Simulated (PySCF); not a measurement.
# CdSi (triplet): the SCF solver's settings, part 2 of 2

PySCF 2.14.0; each run moves one setting of the base script, with the edits that it forces. The steps go on from the part before.

## 5. Smearing width 0.2 hartree

Variant 3 changes smearing width: none → 0.2 hartree.

input.py

```python
from pyscf import gto, dft, scf

mol = gto.M(
    atom='Cd 0 0 0; Si 0 0 2.515',
    basis='def2-svpd',
    ecp={'Cd': 'def2-svpd'},
    charge=0,
    spin=2,
    verbose=4,
)
mf = dft.UKS(mol, xc='r2scan')
mf = scf.addons.smearing_(mf, sigma=0.2, method='fermi')
mf.kernel()
mf.dip_moment()
print('orbital energies (hartree):', [e[max(0, n-3):n+3].round(4) for e, n in zip(mf.mo_energy, mol.nelec)])
```

Run with:

```bash
> OMP_NUM_THREADS=1 python input.py
```

The program printed:

```text
PySCF version 2.14.0

[INPUT] verbose = 4
[INPUT] num. atoms = 2
[INPUT] num. electrons = 34
[INPUT] charge = 0
[INPUT] spin (= nelec alpha-beta = 2S) = 2
[INPUT] symmetry False subgroup None
[INPUT] Mole.unit = angstrom
[INPUT] Symbol           X                Y                Z      unit          X                Y                Z       unit  Magmom
[INPUT]  1 Cd     0.000000000000   0.000000000000   0.000000000000 AA    0.000000000000   0.000000000000   0.000000000000 Bohr   0.0
[INPUT]  2 Si     0.000000000000   0.000000000000   2.515000000000 AA    0.000000000000   0.000000000000   4.752661203281 Bohr   0.0

nuclear repulsion = 58.9143614543141
number of shells = 22
number of NR pGTOs = 102
number of NR cGTOs = 58
basis = def2-svpd
ecp = {'Cd': 'def2-svpd'}

******** <class 'pyscf.scf.smearing.SmearingUKS'> ********
method = SmearingUKS
initial guess = minao
damping factor = 0
level_shift factor = 0
DIIS = <class 'pyscf.scf.diis.CDIIS'>
diis_start_cycle = 1
diis_space = 8
diis_damp = 0
SCF conv_tol = 1e-09
SCF conv_tol_grad = None
SCF max_cycles = 50
direct_scf = True
direct_scf_tol = 1e-13
number electrons alpha = 18  beta = 16
XC library pyscf.dft.libxc version 7.0.0
    S. Lehtola, C. Steigemann, M. J.T. Oliveira, and M. A.L. Marques.,  SoftwareX 7, 1–5 (2018)
XC functionals = r2scan
    J. W. Furness, A. D. Kaplan, J. Ning, J. P. Perdew, and J. Sun.,  J. Phys. Chem. Lett. 11, 8208-8215 (2020)
    J. W. Furness, A. D. Kaplan, J. Ning, J. P. Perdew, and J. Sun.,  J. Phys. Chem. Lett. 11, 9248-9248 (2020)
    J. W. Furness, A. D. Kaplan, J. Ning, J. P. Perdew, and J. Sun.,  J. Phys. Chem. Lett. 11, 8208-8215 (2020)
    J. W. Furness, A. D. Kaplan, J. Ning, J. P. Perdew, and J. Sun.,  J. Phys. Chem. Lett. 11, 9248-9248 (2020)
radial grids:
    Treutler-Ahlrichs [JCP 102, 346 (1995); DOI:10.1063/1.469408] (M4) radial grids

becke partition: Becke, JCP 88, 2547 (1988); DOI:10.1063/1.454033
pruning grids: <function nwchem_prune>
grids dens level: 3
symmetrized grids: False
atomic radii adjust function: <function treutler_atomic_radii_adjust>
small_rho_cutoff = 0
Set gradient conv threshold to 3.16228e-05
tot grids = 41576
init E= -443.061473620628
    sigma = 0.2  Optimized mu = -0.753445211196  entropy = 14.7278930925
    Total E(T) = -454.683924860087  Free energy = -457.629503478587  E0 = -456.156714169337
cycle= 1 E= -454.683924860087  delta_E= -11.6  |g|=  2.6  |ddm|= 4.24
    sigma = 0.2  Optimized mu = -0.197839695529  entropy = 27.2070207405
    Total E(T) = -426.012726071311  Free energy = -431.454130219412  E0 = -428.733428145361
cycle= 2 E= -426.012726071311  delta_E= 28.7  |g|= 11.2  |ddm|= 21.6
    sigma = 0.2  Optimized mu = -0.475060182608  entropy = 17.7220487272
    Total E(T) = -455.193875481057  Free energy = -458.738285226505  E0 = -456.966080353781
cycle= 3 E= -455.193875481057  delta_E= -29.2  |g|= 1.64  |ddm|= 19.4
    sigma = 0.2  Optimized mu = -0.47980383199  entropy = 21.5265600054
    Total E(T) = -454.72921603336  Free energy = -459.034528034449  E0 = -456.881872033904
cycle= 4 E= -454.72921603336  delta_E= 0.465  |g|= 1.26  |ddm|= 2.36
    sigma = 0.2  Optimized mu = -0.440337442887  entropy = 21.0083875994
    Total E(T) = -455.183111051213  Free energy = -459.384788571096  E0 = -457.283949811154
cycle= 5 E= -455.183111051213  delta_E= -0.454  |g|= 0.173  |ddm|= 0.914
    sigma = 0.2  Optimized mu = -0.44641478982  entropy = 20.584430835
    Total E(T) = -455.274832642265  Free energy = -459.391718809269  E0 = -457.333275725767
cycle= 6 E= -455.274832642265  delta_E= -0.0917  |g|= 0.054  |ddm|= 0.364
    sigma = 0.2  Optimized mu = -0.445246096445  entropy = 20.6647487902
    Total E(T) = -455.259483832161  Free energy = -459.392433590198  E0 = -457.325958711179
cycle= 7 E= -455.259483832161  delta_E= 0.0153  |g|= 0.00231  |ddm|= 0.0612
    sigma = 0.2  Optimized mu = -0.444826842836  entropy = 20.6679451238
    Total E(T) = -455.258845671757  Free energy = -459.392434696513  E0 = -457.325640184135
cycle= 8 E= -455.258845671757  delta_E= 0.000638  |g|= 0.000912  |ddm|= 0.00811
    sigma = 0.2  Optimized mu = -0.444852417116  entropy = 20.6685153422
    Total E(T) = -455.25873178345  Free energy = -459.392434851896  E0 = -457.325583317673
cycle= 9 E= -455.25873178345  delta_E= 0.000114  |g|= 0.000324  |ddm|= 0.00115
    sigma = 0.2  Optimized mu = -0.444857630662  entropy = 20.6681086091
    Total E(T) = -455.258813154207  Free energy = -459.392434876023  E0 = -457.325624015115
cycle= 10 E= -455.258813154207  delta_E= -8.14e-05  |g|= 0.00012  |ddm|= 0.000182
    sigma = 0.2  Optimized mu = -0.444862152139  entropy = 20.667890961
    Total E(T) = -455.258856687342  Free energy = -459.392434879536  E0 = -457.325645783439
cycle= 11 E= -455.258856687342  delta_E= -4.35e-05  |g|= 3.16e-06  |ddm|= 0.000186
    sigma = 0.2  Optimized mu = -0.444861563817  entropy = 20.6679018141
    Total E(T) = -455.258854516712  Free energy = -459.392434879541  E0 = -457.325644698126
cycle= 12 E= -455.258854516712  delta_E= 2.17e-06  |g|= 4.14e-07  |ddm|= 1.5e-05
    sigma = 0.2  Optimized mu = -0.444861635029  entropy = 20.6679004232
    Total E(T) = -455.258854794893  Free energy = -459.392434879541  E0 = -457.325644837217
cycle= 13 E= -455.258854794893  delta_E= -2.78e-07  |g|= 1.55e-08  |ddm|= 1.7e-06
    sigma = 0.2  Optimized mu = -0.444861633785  entropy = 20.667900441
    Total E(T) = -455.258854791342  Free energy = -459.392434879541  E0 = -457.325644835441
cycle= 14 E= -455.258854791342  delta_E= 3.55e-09  |g|= 7.99e-09  |ddm|= 2.15e-08
    sigma = 0.2  Optimized mu = -0.444861633317  entropy = 20.6679004505
    Total E(T) = -455.258854789438  Free energy = -459.39243487954  E0 = -457.325644834489
cycle= 15 E= -455.258854789438  delta_E= 1.9e-09  |g|= 5.31e-09  |ddm|= 9.12e-09
    sigma = 0.2  Optimized mu = -0.444861632242  entropy = 20.6679004767
    Total E(T) = -455.258854784203  Free energy = -459.39243487954  E0 = -457.325644831872
cycle= 16 E= -455.258854784203  delta_E= 5.23e-09  |g|= 7.12e-09  |ddm|= 2.63e-08
    sigma = 0.2  Optimized mu = -0.444861631138  entropy = 20.6679005086
    Total E(T) = -455.258854777829  Free energy = -459.39243487954  E0 = -457.325644828685
cycle= 17 E= -455.258854777829  delta_E= 6.37e-09  |g|= 2.09e-08  |ddm|= 3.26e-08
    sigma = 0.2  Optimized mu = -0.444861631167  entropy = 20.6679005078
    Total E(T) = -455.258854777989  Free energy = -459.39243487954  E0 = -457.325644828765
cycle= 18 E= -455.258854777989  delta_E= -1.6e-10  |g|= 2.06e-08  |ddm|= 1.41e-09
    sigma = 0.2  Optimized mu = -0.444861634276  entropy = 20.6679003468
    Total E(T) = -455.258854810186  Free energy = -459.39243487954  E0 = -457.325644844863
Extra cycle  E= -455.258854810186  delta_E= -3.22e-08  |g|= 6.15e-08  |ddm|= 1.17e-07
converged SCF energy = -455.258854810186  <S^2> = -4.9737992e-14  2S+1 = 1
Dipole moment(X, Y, Z, Debye):  0.00000,  0.00000, -1.84594
orbital energies (hartree): [array([-0.4109, -0.2776, -0.2776, -0.2726, -0.1578, -0.1578]), array([-0.8456, -0.5767, -0.4109, -0.2776, -0.2776, -0.2726])]
```

Wall time 6.8 s (1 thread of Intel Xeon 6975P-C, shared host).

The smearing width (0.2 hartree) was meant as a poor choice, so the numbers below may not describe CdSi (triplet) as the base run means it. Outcome: E(SCF) = -455.258855 Eh, ⟨S²⟩ = 0.000, μ = 1.85 D.

Smearing with one chemical potential does not keep the typed spin. The energy is that at the smeared occupations, without the entropy term. Smearing with one chemical potential need not keep the typed spin, and ⟨S²⟩ has no meaning at fractional occupations. Both spins end with the same levels: the smearing has lost the typed open shell.

## 6. Second-order solver on

Variant 4 changes second-order solver: off → on.

input.py

```python
from pyscf import gto, dft

mol = gto.M(
    atom='Cd 0 0 0; Si 0 0 2.515',
    basis='def2-svpd',
    ecp={'Cd': 'def2-svpd'},
    charge=0,
    spin=2,
    verbose=4,
)
mf = dft.UKS(mol, xc='r2scan')
mf = mf.newton()
mf.kernel()
mf.dip_moment()
print('orbital energies (hartree):', [e[max(0, n-3):n+3].round(4) for e, n in zip(mf.mo_energy, mol.nelec)])
```

Run with:

```bash
> OMP_NUM_THREADS=1 python input.py
```

The program printed:

```text
PySCF version 2.14.0

[INPUT] verbose = 4
[INPUT] num. atoms = 2
[INPUT] num. electrons = 34
[INPUT] charge = 0
[INPUT] spin (= nelec alpha-beta = 2S) = 2
[INPUT] symmetry False subgroup None
[INPUT] Mole.unit = angstrom
[INPUT] Symbol           X                Y                Z      unit          X                Y                Z       unit  Magmom
[INPUT]  1 Cd     0.000000000000   0.000000000000   0.000000000000 AA    0.000000000000   0.000000000000   0.000000000000 Bohr   0.0
[INPUT]  2 Si     0.000000000000   0.000000000000   2.515000000000 AA    0.000000000000   0.000000000000   4.752661203281 Bohr   0.0

nuclear repulsion = 58.9143614543141
number of shells = 22
number of NR pGTOs = 102
number of NR cGTOs = 58
basis = def2-svpd
ecp = {'Cd': 'def2-svpd'}

******** <class 'pyscf.soscf.newton_ah.SecondOrderUKS'> ********
method = SecondOrderUKS
initial guess = minao
damping factor = 0
level_shift factor = 0
DIIS = <class 'pyscf.scf.diis.CDIIS'>
diis_start_cycle = 1
diis_space = 8
diis_damp = 0
SCF conv_tol = 1e-09
SCF conv_tol_grad = None
SCF max_cycles = 50
direct_scf = True
direct_scf_tol = 1e-13
number electrons alpha = 18  beta = 16
XC library pyscf.dft.libxc version 7.0.0
    S. Lehtola, C. Steigemann, M. J.T. Oliveira, and M. A.L. Marques.,  SoftwareX 7, 1–5 (2018)
XC functionals = r2scan
    J. W. Furness, A. D. Kaplan, J. Ning, J. P. Perdew, and J. Sun.,  J. Phys. Chem. Lett. 11, 8208-8215 (2020)
    J. W. Furness, A. D. Kaplan, J. Ning, J. P. Perdew, and J. Sun.,  J. Phys. Chem. Lett. 11, 9248-9248 (2020)
    J. W. Furness, A. D. Kaplan, J. Ning, J. P. Perdew, and J. Sun.,  J. Phys. Chem. Lett. 11, 8208-8215 (2020)
    J. W. Furness, A. D. Kaplan, J. Ning, J. P. Perdew, and J. Sun.,  J. Phys. Chem. Lett. 11, 9248-9248 (2020)
radial grids:
    Treutler-Ahlrichs [JCP 102, 346 (1995); DOI:10.1063/1.469408] (M4) radial grids

becke partition: Becke, JCP 88, 2547 (1988); DOI:10.1063/1.454033
pruning grids: <function nwchem_prune>
grids dens level: 3
symmetrized grids: False
atomic radii adjust function: <function treutler_atomic_radii_adjust>
small_rho_cutoff = 0
******** <class 'pyscf.dft.uks.UKS'> Newton solver flags ********
SCF tol = 1e-09
conv_tol_grad = None
max. SCF cycles = 50
direct_scf = True
direct_scf_tol = 1e-13
max_cycle_inner = 12
max_stepsize = 0.05
ah_start_tol = 1e+09
ah_level_shift = 0
ah_conv_tol = 1e-12
ah_lindep = 1e-14
ah_start_cycle = 1
ah_max_cycle = 40
ah_grad_trust_region = 2.5
kf_interval = 4
kf_trust_region = 5
canonicalization = True
Set conv_tol_grad to 3.16228e-05
tot grids = 41576
[... the frontier-level lines of each cycle are left out ...]

Initial guess E= -454.730105670994  |g|= 1.69681
macro= 0  E= -456.600330900546  delta_E= -1.87023  |g|= 0.572369  3 KF 16 JK
macro= 1  E= -457.055182754894  delta_E= -0.454852  |g|= 0.122025  4 KF 20 JK
macro= 2  E= -457.074659286843  delta_E= -0.0194765  |g|= 0.00170113  4 KF 15 JK
macro= 3  E= -457.074662407281  delta_E= -3.12044e-06  |g|= 0.000160832  2 KF 11 JK
macro= 4  E= -457.074662407281  delta_E= 6.82121e-13  |g|= 6.95908e-06  1 KF 2 JK
Canonicalize SCF orbitals
macro X = 5  E=-457.074662407281  |g|= 6.95908e-06  total 15 KF 70 JK
converged SCF energy = -457.074662407281  <S^2> = 2.0178936  2S+1 = 3.0119054
Dipole moment(X, Y, Z, Debye): -0.00000,  0.00000, -2.49506
orbital energies (hartree): [array([-0.2465, -0.1706, -0.1706, -0.126 , -0.0325, -0.0325]), array([-0.4817, -0.3586, -0.2319, -0.1168, -0.0899, -0.0899])]
```

Run time: 18 s. Hardware: 1 thread of Intel Xeon 6975P-C, shared host.

Outcome: E(SCF) = -457.074662 Eh (no change), 5 macro-iterations, ⟨S²⟩ = 2.018, μ = 2.50 D.

## 7. All runs together

The summary covers parts 1 to 2.

```
                                     run  E(SCF) (hartree)  from base (eV)   cycles  gap, α spin (eV)  SCF dipole (D)
                                    base       -457.074662               0       13              1.21            2.50
                             damping 0.5       -457.074662          0.0000       20              1.21            2.50
                        initial guess 1e       -457.074662          0.0000       26              1.21            2.50
smearing width 0.2 hartree (poor choice)       -455.258855  not comparable       18               n/a            1.85
                  second-order solver on       -457.074662          0.0000  5 macro              1.21            2.50
```

Wall time on 1 thread of Intel Xeon 6975P-C, shared host, start-up included: base 4.5 s; damping 0.5 6.1 s; initial guess 1e 7.5 s; smearing width 0.2 hartree (poor choice) 6.8 s; second-order solver on 18 s.

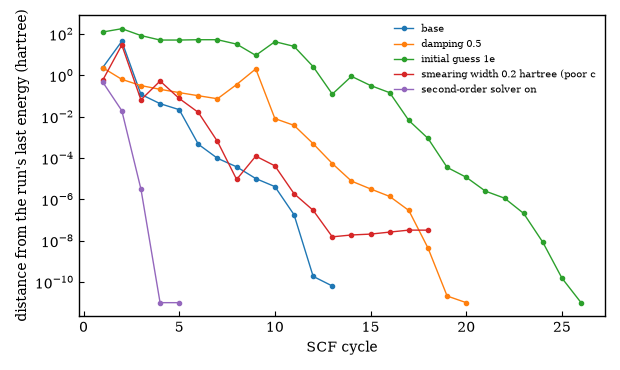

Convergence of the SCF energy, run by run.

**Reading.** With damping 0.5 or initial guess 1e or second-order solver on the SCF ends at the base energy. The base needs 13 cycles and the run with initial guess 1e needs 26. The dearest run is “second-order solver on”, at 18 s against 4.5 s. Rows marked «poor choice» come from settings spoiled on purpose.
